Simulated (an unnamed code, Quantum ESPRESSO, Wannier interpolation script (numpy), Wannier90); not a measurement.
# MnPt: anomalous Hall and Nernst conductivities from Wannier functions, part 3 of 3

Aim: the intrinsic anomalous Hall and Nernst conductivities of MnPt, and how far they are converged.

Quantum ESPRESSO and Wannier90; PBEsol, plane waves, spinors with spin–orbit coupling; Wannier interpolation.

So far. Step 2 (Self-consistent run): The run ends ferromagnetic, in the typed pattern.

**9. Interpolation on dense meshes**

Level of this step: Wannier interpolation of PBEsol plane-wave DFT on spinors with spin-orbit coupling, PseudoDojo norm-conserving fully relativistic potentials; rigid bands, intrinsic parts; majority spin along the axis (Wannier interpolation script (numpy)).

Now the model is summed over the zone. Several meshes show the convergence; the finer ones use the symmetry of the state to skip equivalent points.

A script takes Wannier90's subspace and gauge as they are, with no iterations of its own, and reads the exact spin matrices. Pairs of states closer than 0.02 eV are damped in the spin and orbital sums (the key broadening serves the optics alone). Meshes are rounded to multiples of the Wannier mesh, and the results are averaged over the point group, which imposes its zeros and equalities. Vectors are given as (σ_yz, σ_zx, σ_xy). The axis is that of the majority spin, which the programs print as a positive magnetization (up less down electrons); the magnetic moment of electrons points against their spin, so papers that count along it give the other sign.

Input file berry.in:

```
seed = w
model = wannier90
reduce_mesh = true
fermi_energy = 19.37389
temperature = 300
threads = 2
electrons = 17
moments = -0.000 -0.000 3.723  -0.000 0.000 0.340
meshes = 20 20 16  40 40 32  65 65 52
outer_window = 9.8 63.15
frozen_window = 9.8 22.37
broadening = 0.1
plane = -0.0 -0.5 -0.5  0 1 0  0 0 1
plane_points = 61
node_window = 0.2
node_mesh = 14
```

Command:

```bash
python berry.py berry.in
```

What it wrote:

```text
Wannier interpolation of Berry-phase quantities

 bands 74, functions 36, k-points 100 (5 5 4), neighbours 6
 states in the outer window: 67 to 73; frozen: 20 to 24
 subspace: Omega_I = 24.9793 A^2 [...]; least singular value of the projections 1.63e-01; [...]; share on the trial orbitals 0.9912
 total spread 43.8528 A^2
   n      centre (A)                     spread (A^2)
   1    0.0000    0.0000    0.0000     1.6326
   2    0.0000    0.0000    0.0000     1.7268
   3    0.0000    0.0000    0.0000     1.7261
   4    0.0000    0.0000    0.0000     1.8089
   5    0.0000    0.0000    0.0000     1.6271
   6    0.0000    0.0000    0.0000     1.7443
[...]
sums are averaged over 16 operations of the point group (8 with time reversal)
 Fermi level of the model for 17 electrons at 300 K: 19.4044 eV (+31 meV from the typed one)
 model ready after 7 s

 anomalous Hall conductivity at the Fermi level (S/cm)
   mesh            T = 0: yz          zx          xy    |  T: yz          zx          xy       seconds   points summed
   20   20   16          0.0         0.0      -774.7  |         0.0         0.0      -750.6       7.9      6400
   40   40   32          0.0         0.0      -628.2  |         0.0         0.0      -476.2       9.4      7500
   65   65   52          0.0         0.0      -640.2  |         0.0         0.0      -626.8      24.2     19600
 mesh 20 20 16: spin Hall z:xy x:yz y:zx     551.9    1214.0     266.3; orbital     281.9     561.6     696.7; Nernst   0.000   0.000   0.333
 mesh 40 40 32: spin Hall z:xy x:yz y:zx     582.8    1182.0     210.8; orbital     233.5     744.9     639.6; Nernst   0.000   0.000   1.838
 mesh 65 65 52: spin Hall z:xy x:yz y:zx     584.8    1249.2     237.0; orbital     242.0     580.7     652.3; Nernst   0.000   0.000   0.043
 largest part removed by the averaging on the shifted mesh 20 20 16 (noise of model and mesh): ahc 9, shc 113, ohc 15

 at the Fermi level, T = 300 K: states below 17.001, density of states 1.154 /eV a cell
 anomalous Nernst conductivity yz zx xy (A/(m K)):     0.000     0.000     0.043
 plasma energies xx yy zz (eV):    4.868    4.868    6.272
 spin moment of the model (muB):    0.000    0.000    4.176
 orbital moment about the atoms (muB):   0.0000   0.0000   0.1067
 spin Hall conductivity ((hbar/e) S/cm); rows current, columns field
   x         0.0        0.0        0.0
             0.0        0.0     1249.2
             0.0     -237.0        0.0
   y         0.0        0.0    -1249.2
             0.0        0.0        0.0
           237.0        0.0        0.0
   z         0.0      584.8        0.0
          -584.8        0.0        0.0
             0.0        0.0        0.0
 orbital (atom-centred) Hall conductivity ((hbar/e) S/cm); rows current, columns field
   x         0.0        0.0        0.0
             0.0        0.0      580.7
             0.0     -652.3        0.0
   y         0.0        0.0     -580.7
             0.0        0.0        0.0
           652.3        0.0        0.0
   z         0.0      242.0        0.0
          -242.0        0.0        0.0
             0.0        0.0        0.0
[...]
curvature map on 61 x 61 points: largest |Omega| x y z (A^2)        0.0      170.1     1351.5

 touching points of neighbouring bands within 0.2 eV: 16 found (3 s; the search isn't exhaustive)
    k (fractional)              lower band  E-EF (eV)  Chern number
   0.5000  -0.5000  -0.3442       16       0.107 line or unresolved
  -0.4513  -0.4513   0.3609       16      -0.057 line or unresolved
   0.4513   0.4513   0.3609       16      -0.057 line or unresolved
   0.0000   0.0000  -0.2581       19       0.137 line or unresolved
  -0.3279   0.4332   0.0000       16      -0.102 line or unresolved
   0.4332  -0.3279   0.0000       16      -0.102 line or unresolved
   0.0000   0.0000   0.2581       19       0.137 line or unresolved
   0.3832   0.4376   0.0000       15      -0.020 line or unresolved
   0.4376   0.3832   0.0000       15      -0.020 line or unresolved
  -0.5000  -0.3193  -0.1541       15      -0.172       +1
  -0.3193  -0.5000  -0.1541       15      -0.172       +1
   0.0002  -0.4894   0.5000       17      -0.153 line or unresolved
  -0.4894   0.0002   0.5000       17      -0.153 line or unresolved
  -0.5000  -0.5000  -0.1916       14       0.076 line or unresolved
   0.3193  -0.5000   0.1541       15      -0.172       -1
  -0.5000   0.3193   0.1541       15      -0.172       -1

 done after 57 s
```

Run time: 58 s. Hardware: 2 threads of Arm Neoverse V2, shared host; peak memory 0.45 GiB.

Counting electrons on the dense mesh moves the Fermi energy by +31 meV from the typed one; the mesh and smearing of the self-consistent run and the miss of the model all enter. All sums of the script use the moved value.

The model follows the run's bands within 1.5 eV of the Fermi energy to 17 meV r.m.s. and 112 meV at worst, inside the 50 and 400 meV that were set as limits.

On the meshes from coarse to fine the Hall conductivity along the spin axis at 300 K reads -751, -476 and -627 S/cm. The last step changes it by about 24 %, so the sum is not converged.

On the meshes from coarse to fine the spin Hall component z:xy at 300 K reads 552, 583 and 585 (hbar/e) S/cm. The last step changes it by under 1 %, so at the Fermi energy the sum has settled for this model.

T = 300 K, mesh [65, 65, 52]. The anomalous Hall conductivity, xy by shift of the Fermi energy, zero at the neutral filling:

```tsv
shift of the Fermi energy (eV)	anomalous Hall conductivity, xy (S/cm)
-1.4	-544
-1.2	-321
-1.0	-1400
-0.8	-2614
-0.6	-2564
-0.4	-1964
-0.2	-1018
0.0	-627
0.2	-859
0.4	-887
0.6	-1027
0.8	-1076
1.0	-450
1.2	103
1.4	785
```

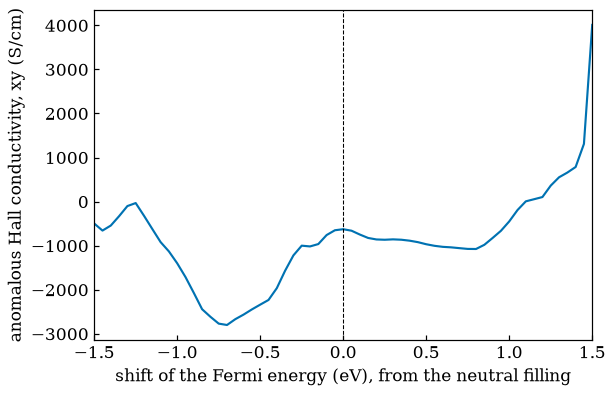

Anomalous Hall conductivity, xy, plotted against shift of the Fermi energy.

T = 300 K, mesh [65, 65, 52]. Spin Hall conductivity, z:xy against shift of the Fermi energy, zero at the neutral filling:

```tsv
shift of the Fermi energy (eV)	spin Hall conductivity, z:xy ((hbar/e) S/cm)
-1.50	45.9
-1.25	9
-1.00	858
-0.75	1339
-0.50	1138
-0.25	622
0.00	585
0.25	368
0.50	274
0.75	244
1.00	375
1.25	451
1.50	379
```

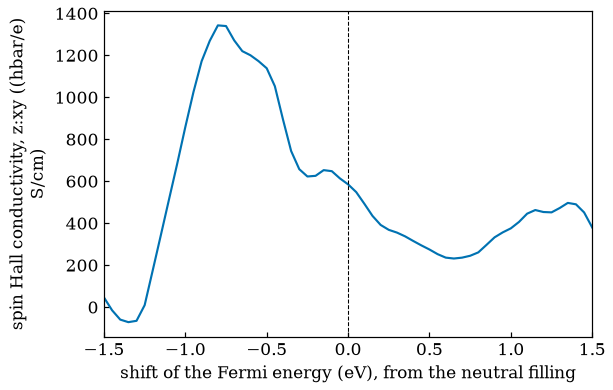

Spin Hall conductivity, z:xy against shift of the Fermi energy.

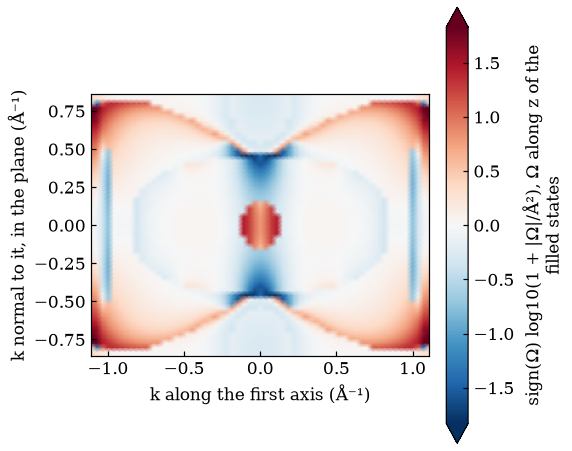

Sign(Ω) log10(1 + |Ω|/Å²), Ω along z of the filled states over k along [0.0, 1.0, 0.0] and k along [0.0, 0.0, 1.0].

Touching points found near the Fermi energy:

```tsv
k1	k2	k3	lower band of the model	E - EF (eV)	Chern number (0: line or unresolved)
0.5	-0.5	-0.3442	16	0.107	0
-0.4513	-0.4513	0.3609	16	-0.057	0
0.4513	0.4513	0.3609	16	-0.057	0
0	0	-0.2581	19	0.137	0
-0.3279	0.4332	0	16	-0.102	0
0.4332	-0.3279	0	16	-0.102	0
0	0	0.2581	19	0.137	0
0.3832	0.4376	0	15	-0.02	0
0.4376	0.3832	0	15	-0.02	0
-0.5	-0.3193	-0.1541	15	-0.172	1
-0.3193	-0.5	-0.1541	15	-0.172	1
2.00e-4	-0.4894	0.5	17	-0.153	0
-0.4894	2.00e-4	0.5	17	-0.153	0
-0.5	-0.5	-0.1916	14	0.076	0
0.3193	-0.5	0.1541	15	-0.172	-1
-0.5	0.3193	0.1541	15	-0.172	-1
```

Lorentzian half width 0.1 eV; sound only where both levels lie in the frozen window. Table of interband conductivity by photon energy:

```tsv
photon energy (eV)	Re xx = Re yy (S/cm)	Re zz (S/cm)	Re xy (S/cm)	Im xy (S/cm)
0.00	1436	2442	-705	0
1.00	3694	2926	-556	-615
2.00	5919	3676	33	-778
3.00	6206	4735	443	-386
4.00	6069	6718	35	645
5.00	4722	5833	-394	-225
6.00	4512	4398	-25	-429
```

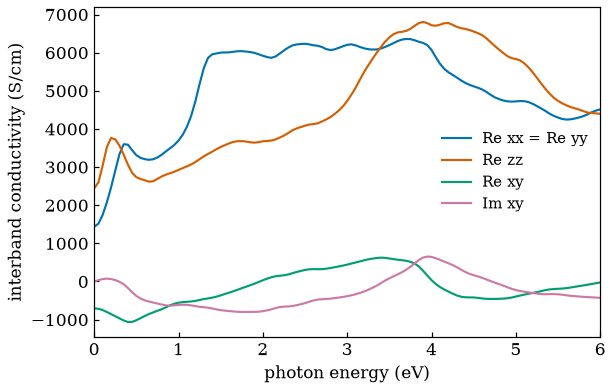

Interband conductivity, plotted against photon energy.

**10. Spin Hall conductivity by postw90**

postw90 gives one component by its own formula, as a check of size and sign.

Input file w.win:

```
(the same file with)
berry = true
berry_task = shc
shc_method = qiao
berry_kmesh = 15 15 12
shc_alpha = 1
shc_beta = 2
shc_gamma = 3
kubo_adpt_smr = false
kubo_smr_fixed_en_width = 0.1
fermi_energy_min = 18.3739
fermi_energy_max = 20.3739
fermi_energy_step = 0.1
```

Command:

```bash
OMP_NUM_THREADS=1 mpirun -n 2 postw90.x w > shc.out
```

What it wrote:

```text
[excerpt: banners, tables of k-points and intermediate centres left out]
                                    SYSTEM
                                    ------
                              Lattice Vectors (Ang)
                    a_1     2.830000   0.000000   0.000000
                    a_2     0.000000   2.830000   0.000000
                    a_3     0.000000   0.000000   3.660000
                   Unit Cell Volume:      29.31257  (Ang^3)
                        Reciprocal-Space Vectors (Ang^-1)
                    b_1     2.220207   0.000000   0.000000
                    b_2     0.000000   2.220207   0.000000
                    b_3     0.000000   0.000000   1.716717
 *----------------------------------------------------------------------------*
 |   Site       Fractional Coordinate          Cartesian Coordinate (Ang)     |
 +----------------------------------------------------------------------------+
 | mn   1   0.00000   0.00000   0.00000   |    0.00000   0.00000   0.00000    |
 | pt   1   0.50000   0.50000   0.50000   |    1.41500   1.41500   1.83000    |
 *----------------------------------------------------------------------------*
 *-------------------------------- POSTW90 -----------------------------------*
 |  Number of Wannier Functions               :                36             |
 |  Number of electrons per state             :                 1             |
 |  Scissor shift applied to conduction bands :             0.000             |
 |  Number of valence bands                   :       not defined             |
 |  Fermi energy     :      21 steps from   18.374 to   20.374 eV             |
 |  Output verbosity (1=low, 5=high)          :                 1             |
 |  Timing Level (1=low, 5=high)              :                 1             |
[... cut ...]
 +----------------------------------------------------------------------------+
 | Completeness relation is fully satisfied [Eq. (B1), PRB 56, 12847 (1997)]  |
 +----------------------------------------------------------------------------+
 |                  b_k Vectors (Ang^-1) and Weights (Ang^2)                  |
 |                  ----------------------------------------                  |
 |            No.         b_k(x)      b_k(y)      b_k(z)        w_b           |
 |            ---        --------------------------------     --------        |
 +----------------------------------------------------------------------------+
 |                           b_k Directions (Ang^-1)                          |
 |                           -----------------------                          |
 |            No.           x           y           z                         |
 |            ---        --------------------------------                     |
 +----------------------------------------------------------------------------+
 Reading restart information from file w.chk :
 written on   at 19:47:59 ... done
 Reading overlaps from w.mmn in get_AA_R
 Reading spin matrices from w.spn in get_SS_R : Created
 Reading spin matrices from w.spn in get_SHC_R : Created
 Reading overlaps from w.mmn in get_SHC_R
 Properties calculated in module  b e r r y
   * Spin Hall Conductivity
     Qiao's SHC (Phys.Rev.B 98.214402)
     Fermi energy scan
 Calculation started
   k-points       wall      diff
 Interpolation grid: 15 15 12
 Using fixed smearing
       fixed smearing width    0.100 eV
 Output data files related to Spin Hall conductivity:
   * w-shc-fermiscan.dat
 All done: postw90 exiting
```

T = 0 K, mesh [15, 15, 12]. Table of spin Hall conductivity, z:xy by shift of the Fermi energy, zero at the Fermi energy typed for the model:

```tsv
shift of the Fermi energy (eV)	spin Hall conductivity, z:xy ((hbar/e) S/cm)
-1.000	506
-0.900	778
-0.800	857
-0.700	1098
-0.600	1451
-0.500	1298
-0.400	1053
-0.300	659
-0.200	305
-0.100	521
0.000	647
0.100	541
0.200	336
0.300	296
0.400	244
0.500	167
0.600	200
0.700	52
0.800	120
0.900	93.6
1.000	222
```

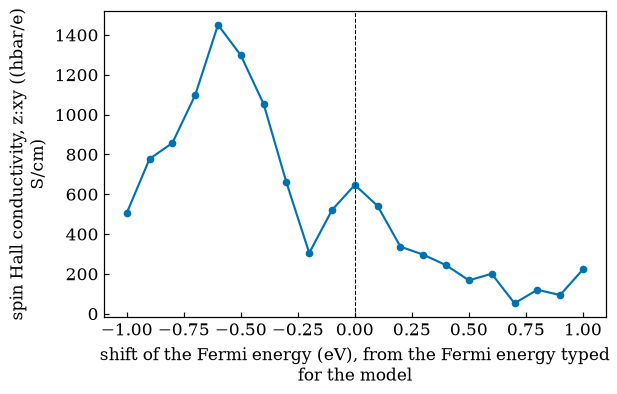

Spin Hall conductivity, z:xy, plotted against shift of the Fermi energy.

The scan is centred on the Fermi energy typed for the model. At zero temperature and on this coarse mesh it is a rough check: at zero shift it gives 647, and the dense sum at 300 K gave 585 for this component, at a Fermi energy moved by +31 meV. The two also damp close pairs of states differently (0.1 and 0.02 eV), which matters where spin–orbit splittings are that small.

**11. Summary of results**

| Item | Value |
| --- | --- |
| state | ferromagnetic |
| anomalous Hall conductivity at 300 K (yz, zx, xy) | 0, 0, -627 S/cm |
| anomalous Nernst conductivity at 300 K | 0, 0, 0.04 A/(m K), in doubt |
| spin Hall conductivity z:xy (spin:current,field) at 300 K | 585 (hbar/e) S/cm |
| Wannier functions | 36, miss along the path 17 meV r.m.s. near the Fermi energy |

**Reading.** At 300 K the intrinsic Hall conductivity along the spin axis is -627 S/cm (in doubt, see below). The spin Hall conductivity z:xy is 585 (hbar/e) S/cm, a sizeable value. Within ±1.0 eV this spin Hall component is largest in size, about 1342, with the Fermi energy shifted by -0.80 eV; away from zero shift the mesh wasn't checked. In doubt: the Hall value (not converged in the mesh) and the Nernst value (not converged in the mesh; not checked against a second model). A shift of the Fermi energy by ±0.1 eV moves the largest component between -759 and -627 S/cm. The curvature is concentrated in small spots (up to 1352 Å² on the map), which is why the sums need dense meshes. The search found 4 touching points with a Chern number within 0.2 eV of the Fermi energy; their charges sum to +0. In the results only the spin Hall component with the spin along the moments is given; where spin–orbit splittings are small, it also hangs on the damping of close pairs (0.02 eV here). Only the intrinsic part is computed; wherever there are carriers, scattering adds side-jump and skew parts of either sign. The typed magnetic state was kept; it was not shown to be the lowest, and a real sample may order otherwise.

[Logs and program files are shortened in this print: banners, set-up blocks, solver, clock and traceback lines can be left out without a mark of their own.]

[Logs are printed without paths, hosts, clocks, repeated set-up lines and the standing remarks that a program may print on its own settings, such as how far it seeks lower states.]

[Hosts, paths, dates, database ids (printed as entryN), source tags and the programs' standing remarks are cut or masked in the printed files.]

[Where a cell is said to come from a database of computed structures, the database is the Materials Project.]

[Lattice constants of own cells that a recipe calls measured were typed without a cited source.]

[This study's Quantum ESPRESSO runs used version 7.5.]
